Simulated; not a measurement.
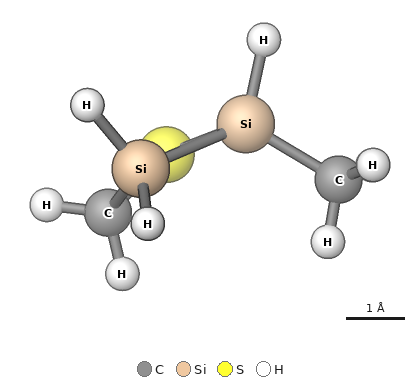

*The starting structure (ball-and-stick view, seen at a tilt).*

Bond lengths as drawn: C–H 1.09 Å, C–S 1.84 Å, C–Si 1.87 to 1.90 Å, H–Si 1.49 Å, Si–Si 2.32 Å and S–Si 2.17 Å.

## Molecular dynamics of C₂H₈SSi₂ (part 1 of 2)

C₂H₈SSi₂, SMILES C[SiH]1[SiH2]CS1, computed with RKS revPBE-d3bj/6-31G*.

The geometry comes from this level: PBE0-D4/def2-TZVP.

### Input
```yaml
crystal:
  periodic: [false, false, false]
  atoms:
    - {symbol: C, position_ang: [-2.076704, 0.114277, -0.756113]}
    - {symbol: Si, position_ang: [-0.388040, -0.687200, -0.710555]}
    - {symbol: Si, position_ang: [0.899193, -0.583075, 1.220116]}
    - {symbol: C, position_ang: [1.725025, 0.905213, 0.376854]}
    - {symbol: S, position_ang: [1.231107, 0.590613, -1.369248]}
    - {symbol: H, position_ang: [-2.825867, -0.553933, -0.321895]}
    - {symbol: H, position_ang: [-2.082980, 1.052621, -0.198594]}
    - {symbol: H, position_ang: [-2.367525, 0.325958, -1.788203]}
    - {symbol: H, position_ang: [-0.439743, -1.956990, -1.486828]}
    - {symbol: H, position_ang: [1.861691, -1.713381, 1.321291]}
    - {symbol: H, position_ang: [0.334869, -0.324743, 2.577137]}
    - {symbol: H, position_ang: [2.813489, 0.926348, 0.444791]}
    - {symbol: H, position_ang: [1.336088, 1.869794, 0.706046]}
basis:
  gaussian: {orbitals: "6-31G*"}
hamiltonian: {xc: {name: revPBE}, dispersion: d3bj}
md: {timestep: 2 fs, n_steps: 50, ensemble: nvt_nose_hoover, temperature: 300, initial_velocities: maxwell_boltzmann, seed: 11}
```

Launch command:
```bash
dft run in.yaml --threads 4 --pin off --events-out ev --progress --plain --max-ram 10444MiB
```

### Output
```
Functional definition: revPBE
  name "revPBE"
  cite "Zhang & Yang, Phys. Rev. Lett. 80, 890 (1998) doi:10.1103/PhysRevLett.80.890"
  cite "Perdew, Burke & Ernzerhof, Phys. Rev. Lett. 77, 3865 (1996) doi:10.1103/PhysRevLett.77.3865"
  parameter kappa = 1.245
  parameter beta = 0.06672455060314922
  exchange = pbe_x(kappa = kappa, mu = beta*pi^2/3)
  correlation = pbe_c(beta = beta)
1308 factors; their error is unknown
mean field evaluation 1: about -28779.2985 eV, gradient 6.1e1 eV
mean field evaluation 2: about -28764.5018 eV, gradient 9.1e1 eV
mean field evaluation 4: about -28788.3293 eV, gradient 6.0e0 eV
mean field evaluation 8: about -28788.4248 eV, gradient 3.7e-1 eV
mean field evaluation 16: about -28788.3117 eV, gradient 4.8e-4 eV
mean field -28788.31169851 eV, -1057.9509415016 hartree, gradient 3.4e-5 eV, S^2 0.000000; 0 other end points of the search recorded, 0 dependent functions left out
the calculation of the forces begins
reference -28788.31174366 eV, -1057.9509431608 hartree; 32, 32 occupied and 71, 71 virtual orbitals, 1308 factors
md step     0: t =     0.00 fs  T =   300.0 K  F+E_penalty+E_count = -28789.19729767 eV  E_kin = 0.426558 eV  conserved = -28788.77073967 eV  (29 SCF iters)
these checks for a lower state are left out or cut short: starts, cluster_reference, orbital_swaps, neighbouring_geometries, increment
1308 factors; their error is unknown
mean field -28788.24342361 eV, -1057.9484324453 hartree, gradient 1.1e-5 eV, S^2 0.000000; 0 other end points of the search recorded, 0 dependent functions left out
the calculation of the forces begins
reference -28788.24346901 eV, -1057.9484341138 hartree; 32, 32 occupied and 71, 71 virtual orbitals, 1308 factors
md step     1: t =     2.00 fs  T =   258.0 K  F+E_penalty+E_count = -28789.12558605 eV  E_kin = 0.366869 eV  conserved = -28788.75872175 eV  (30 SCF iters, 3 dispersion substeps)
[... from here on the SCF iterations and repeated set-up lines of each step are left out, up to the last step ...]
md step     2: t =     4.00 fs  T =   208.5 K  F+E_penalty+E_count = -28789.05136810 eV  E_kin = 0.296515 eV  conserved = -28788.75489957 eV  (30 SCF iters, 3 dispersion substeps)
md step     3: t =     6.00 fs  T =   194.7 K  F+E_penalty+E_count = -28789.03888306 eV  E_kin = 0.276818 eV  conserved = -28788.76221366 eV  (29 SCF iters, 3 dispersion substeps)
md step     4: t =     8.00 fs  T =   173.0 K  F+E_penalty+E_count = -28789.00132735 eV  E_kin = 0.245956 eV  conserved = -28788.75568729 eV  (30 SCF iters, 3 dispersion substeps)
md step     5: t =    10.00 fs  T =   169.6 K  F+E_penalty+E_count = -28789.00003972 eV  E_kin = 0.241205 eV  conserved = -28788.75938893 eV  (31 SCF iters, 3 dispersion substeps)
md step     6: t =    12.00 fs  T =   172.8 K  F+E_penalty+E_count = -28789.00555356 eV  E_kin = 0.245648 eV  conserved = -28788.76078278 eV  (30 SCF iters, 3 dispersion substeps)
md step     7: t =    14.00 fs  T =   159.9 K  F+E_penalty+E_count = -28788.98719637 eV  E_kin = 0.227313 eV  conserved = -28788.76115652 eV  (31 SCF iters, 3 dispersion substeps)
md step     8: t =    16.00 fs  T =   132.2 K  F+E_penalty+E_count = -28788.94530576 eV  E_kin = 0.188028 eV  conserved = -28788.75897570 eV  (30 SCF iters, 3 dispersion substeps)
md step     9: t =    18.00 fs  T =   121.2 K  F+E_penalty+E_count = -28788.92150054 eV  E_kin = 0.172322 eV  conserved = -28788.75132705 eV  (30 SCF iters, 3 dispersion substeps)
md step    10: t =    20.00 fs  T =   170.9 K  F+E_penalty+E_count = -28789.00273586 eV  E_kin = 0.243064 eV  conserved = -28788.76244183 eV  (31 SCF iters, 3 dispersion substeps)
md step    11: t =    22.00 fs  T =   203.6 K  F+E_penalty+E_count = -28789.05251457 eV  E_kin = 0.289473 eV  conserved = -28788.76670211 eV  (31 SCF iters, 3 dispersion substeps)
md step    12: t =    24.00 fs  T =   168.8 K  F+E_penalty+E_count = -28788.99590205 eV  E_kin = 0.240053 eV  conserved = -28788.76046840 eV  (30 SCF iters, 3 dispersion substeps)
md step    13: t =    26.00 fs  T =   124.8 K  F+E_penalty+E_count = -28788.92716938 eV  E_kin = 0.177377 eV  conserved = -28788.75524284 eV  (30 SCF iters, 3 dispersion substeps)
md step    14: t =    28.00 fs  T =   116.7 K  F+E_penalty+E_count = -28788.91710259 eV  E_kin = 0.165882 eV  conserved = -28788.75743878 eV  (29 SCF iters, 3 dispersion substeps)
md step    15: t =    30.00 fs  T =   135.4 K  F+E_penalty+E_count = -28788.94489036 eV  E_kin = 0.192473 eV  conserved = -28788.75952962 eV  (31 SCF iters, 3 dispersion substeps)
md step    16: t =    32.00 fs  T =   161.9 K  F+E_penalty+E_count = -28788.98142328 eV  E_kin = 0.230169 eV  conserved = -28788.75951833 eV  (29 SCF iters, 3 dispersion substeps)
md step    17: t =    34.00 fs  T =   186.0 K  F+E_penalty+E_count = -28789.01648201 eV  E_kin = 0.264449 eV  conserved = -28788.76174311 eV  (30 SCF iters, 3 dispersion substeps)
md step    18: t =    36.00 fs  T =   193.2 K  F+E_penalty+E_count = -28789.02451919 eV  E_kin = 0.274645 eV  conserved = -28788.76125225 eV  (30 SCF iters, 3 dispersion substeps)
md step    19: t =    38.00 fs  T =   178.7 K  F+E_penalty+E_count = -28789.00227021 eV  E_kin = 0.254121 eV  conserved = -28788.76124895 eV  (30 SCF iters, 3 dispersion substeps)
md step    20: t =    40.00 fs  T =   155.3 K  F+E_penalty+E_count = -28788.95875692 eV  E_kin = 0.220847 eV  conserved = -28788.75264187 eV  (30 SCF iters, 3 dispersion substeps)
md step    21: t =    42.00 fs  T =   187.7 K  F+E_penalty+E_count = -28789.00433781 eV  E_kin = 0.266915 eV  conserved = -28788.75393354 eV  (30 SCF iters, 3 dispersion substeps)
md step    22: t =    44.00 fs  T =   253.4 K  F+E_penalty+E_count = -28789.11011468 eV  E_kin = 0.360243 eV  conserved = -28788.76877485 eV  (30 SCF iters, 3 dispersion substeps)
md step    23: t =    46.00 fs  T =   244.9 K  F+E_penalty+E_count = -28789.08918003 eV  E_kin = 0.348232 eV  conserved = -28788.76261848 eV  (30 SCF iters, 3 dispersion substeps)
md step    24: t =    48.00 fs  T =   200.1 K  F+E_penalty+E_count = -28789.01620098 eV  E_kin = 0.284503 eV  conserved = -28788.75590438 eV  (30 SCF iters, 3 dispersion substeps)
md step    25: t =    50.00 fs  T =   175.3 K  F+E_penalty+E_count = -28788.98388186 eV  E_kin = 0.249318 eV  conserved = -28788.76099098 eV  (30 SCF iters, 3 dispersion substeps)
md step    26: t =    52.00 fs  T =   151.6 K  F+E_penalty+E_count = -28788.94150342 eV  E_kin = 0.215571 eV  conserved = -28788.75438190 eV  (30 SCF iters, 3 dispersion substeps)
md step    27: t =    54.00 fs  T =   159.3 K  F+E_penalty+E_count = -28788.95748542 eV  E_kin = 0.226449 eV  conserved = -28788.76150589 eV  (31 SCF iters, 3 dispersion substeps)
md step    28: t =    56.00 fs  T =   158.7 K  F+E_penalty+E_count = -28788.95319042 eV  E_kin = 0.225667 eV  conserved = -28788.76015482 eV  (31 SCF iters, 3 dispersion substeps)
md step    29: t =    58.00 fs  T =   145.7 K  F+E_penalty+E_count = -28788.92882768 eV  E_kin = 0.207175 eV  conserved = -28788.75644597 eV  (31 SCF iters, 3 dispersion substeps)
md step    30: t =    60.00 fs  T =   135.6 K  F+E_penalty+E_count = -28788.92221083 eV  E_kin = 0.192762 eV  conserved = -28788.76633104 eV  (30 SCF iters, 3 dispersion substeps)
md step    31: t =    62.00 fs  T =    76.1 K  F+E_penalty+E_count = -28788.82188482 eV  E_kin = 0.108136 eV  conserved = -28788.75227365 eV  (30 SCF iters, 3 dispersion substeps)
md step    32: t =    64.00 fs  T =    83.0 K  F+E_penalty+E_count = -28788.82571983 eV  E_kin = 0.117973 eV  conserved = -28788.74757916 eV  (31 SCF iters, 3 dispersion substeps)
md step    33: t =    66.00 fs  T =   176.5 K  F+E_penalty+E_count = -28788.97694164 eV  E_kin = 0.251004 eV  conserved = -28788.76801622 eV  (31 SCF iters, 3 dispersion substeps)
md step    34: t =    68.00 fs  T =   213.7 K  F+E_penalty+E_count = -28789.01722185 eV  E_kin = 0.303899 eV  conserved = -28788.75887624 eV  (31 SCF iters, 3 dispersion substeps)
md step    35: t =    70.00 fs  T =   221.8 K  F+E_penalty+E_count = -28789.02735798 eV  E_kin = 0.315412 eV  conserved = -28788.76145440 eV  (30 SCF iters, 3 dispersion substeps)
md step    36: t =    72.00 fs  T =   192.9 K  F+E_penalty+E_count = -28788.97975177 eV  E_kin = 0.274271 eV  conserved = -28788.75882111 eV  (30 SCF iters, 3 dispersion substeps)
md step    37: t =    74.00 fs  T =   178.7 K  F+E_penalty+E_count = -28788.94270740 eV  E_kin = 0.254120 eV  conserved = -28788.74543220 eV  (30 SCF iters, 3 dispersion substeps)
md step    38: t =    76.00 fs  T =   229.9 K  F+E_penalty+E_count = -28789.03504421 eV  E_kin = 0.326857 eV  conserved = -28788.76896702 eV  (31 SCF iters, 3 dispersion substeps)
md step    39: t =    78.00 fs  T =   222.4 K  F+E_penalty+E_count = -28789.00268827 eV  E_kin = 0.316248 eV  conserved = -28788.75162878 eV  (30 SCF iters, 3 dispersion substeps)
md step    40: t =    80.00 fs  T =   241.7 K  F+E_penalty+E_count = -28789.03051566 eV  E_kin = 0.343646 eV  conserved = -28788.75662815 eV  (31 SCF iters, 3 dispersion substeps)
md step    41: t =    82.00 fs  T =   247.3 K  F+E_penalty+E_count = -28789.05003892 eV  E_kin = 0.351607 eV  conserved = -28788.77303531 eV  (31 SCF iters, 3 dispersion substeps)
md step    42: t =    84.00 fs  T =   149.3 K  F+E_penalty+E_count = -28788.87712457 eV  E_kin = 0.212310 eV  conserved = -28788.74336993 eV  (30 SCF iters, 3 dispersion substeps)
md step    43: t =    86.00 fs  T =   118.5 K  F+E_penalty+E_count = -28788.84099450 eV  E_kin = 0.168433 eV  conserved = -28788.75383526 eV  (31 SCF iters, 3 dispersion substeps)
md step    44: t =    88.00 fs  T =   147.1 K  F+E_penalty+E_count = -28788.87693115 eV  E_kin = 0.209093 eV  conserved = -28788.75186996 eV  (31 SCF iters, 3 dispersion substeps)
md step    45: t =    90.00 fs  T =   209.1 K  F+E_penalty+E_count = -28788.96630864 eV  E_kin = 0.297374 eV  conserved = -28788.75672470 eV  (31 SCF iters, 3 dispersion substeps)
md step    46: t =    92.00 fs  T =   245.2 K  F+E_penalty+E_count = -28789.02762068 eV  E_kin = 0.348606 eV  conserved = -28788.77161768 eV  (30 SCF iters, 3 dispersion substeps)
md step    47: t =    94.00 fs  T =   172.2 K  F+E_penalty+E_count = -28788.89363490 eV  E_kin = 0.244819 eV  conserved = -28788.74583515 eV  (30 SCF iters, 3 dispersion substeps)
md step    48: t =    96.00 fs  T =   152.3 K  F+E_penalty+E_count = -28788.87154037 eV  E_kin = 0.216556 eV  conserved = -28788.75545474 eV  (30 SCF iters, 3 dispersion substeps)
md step    49: t =    98.00 fs  T =   162.2 K  F+E_penalty+E_count = -28788.88433948 eV  E_kin = 0.230556 eV  conserved = -28788.75762480 eV  (31 SCF iters, 3 dispersion substeps)
these checks for a lower state are left out or cut short: starts, cluster_reference, orbital_swaps, neighbouring_geometries, increment
1308 factors; their error is unknown
mean field -28788.02093497 eV, -1057.9402561388 hartree, gradient 1.2e-5 eV, S^2 0.000000; 0 other end points of the search recorded, 0 dependent functions left out
the calculation of the forces begins
reference -28788.02098088 eV, -1057.9402578260 hartree; 32, 32 occupied and 71, 71 virtual orbitals, 1308 factors
1308 factors; their error is unknown
mean field evaluation 416: about -28787.7179 eV, gradient 1.2e1 eV
mean field -28788.02093497 eV, -1057.9402561388 hartree, gradient 1.4e-5 eV, S^2 0.000000; 1 other end points of the search recorded, 0 dependent functions left out
the calculation of the forces begins
reference -28788.02098088 eV, -1057.9402578260 hartree; 32, 32 occupied and 71, 71 virtual orbitals, 1308 factors
md step    50: t =   100.00 fs  T =   166.0 K  F+E_penalty+E_count = -28788.87370957 eV  E_kin = 0.235972 eV  conserved = -28788.74511344 eV  (30 SCF iters, 3 dispersion substeps)
```

Run time: the run behind this (13 atoms in its input) took 46 s of wall time on 4 threads of Intel Xeon 6975P-C. The host was shared, and the program was a development build.
